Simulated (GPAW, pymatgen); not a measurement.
# Which functional gets the lattice constants of WC right?

WC, hexagonal, space group P6̄m2 (No. 187); a = 2.906 Å and c = 2.838 Å, as measured (doi:10.1063/1.3481667). The cell and the atoms were relaxed at zero pressure with three functionals in GPAW.

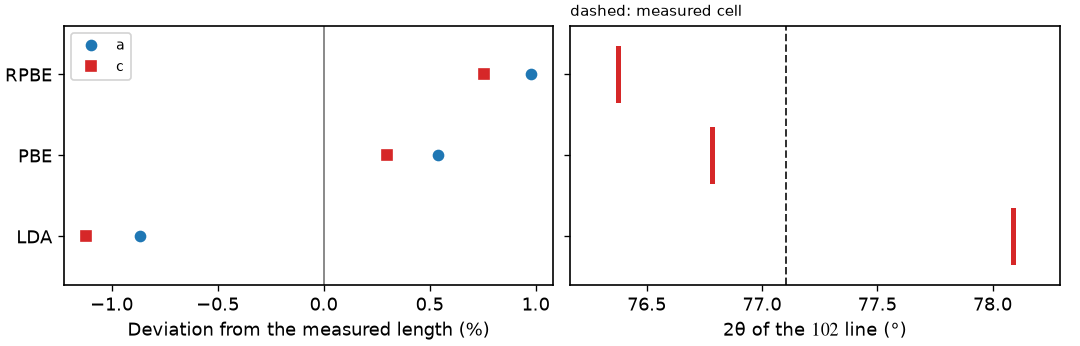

PBE comes closest to the measured volume (+1.4 %); LDA gives the smallest cell (−2.8 %) and RPBE the largest (+2.7 %). In a powder pattern that matters: with Cu Kα₁ radiation (1.5406 Å) the (102) line stands at 77.11° for the measured cell and between 76.37° and 78.09° for the computed ones. The computed cells leave out thermal expansion and zero-point motion, which usually make a real cell slightly larger; it was measured at 300 K.

| functional | a (Å) | c (Å) | volume (%) |
| --- | --- | --- | --- |
| measured | 2.906 | 2.838 |  |
| LDA | 2.881 | 2.806 | −2.8 |
| PBE | 2.922 | 2.846 | +1.4 |
| RPBE | 2.934 | 2.859 | +2.7 |

Wall times of the underlying runs (WC), on shared hosts:

| program | run | level | atoms | k-mesh | cutoff | hardware | wall time |
| --- | --- | --- | --- | --- | --- | --- | --- |
| pymatgen | X-ray powder pattern | – | – | – | – | 4 threads of Arm Neoverse V1 | 1.9 s |
| GPAW | relaxation | LDA | 2 | 13×13×12 | 700 eV | 4 MPI ranks of Arm Neoverse V1 | 38 s |
| GPAW | relaxation | PBE | 2 | 13×13×12 | 700 eV | 4 MPI ranks of Arm Neoverse V1 | 48 s |
| GPAW | relaxation | RPBE | 2 | 13×13×12 | 700 eV | 4 MPI ranks of Arm Neoverse V1 | 50 s |
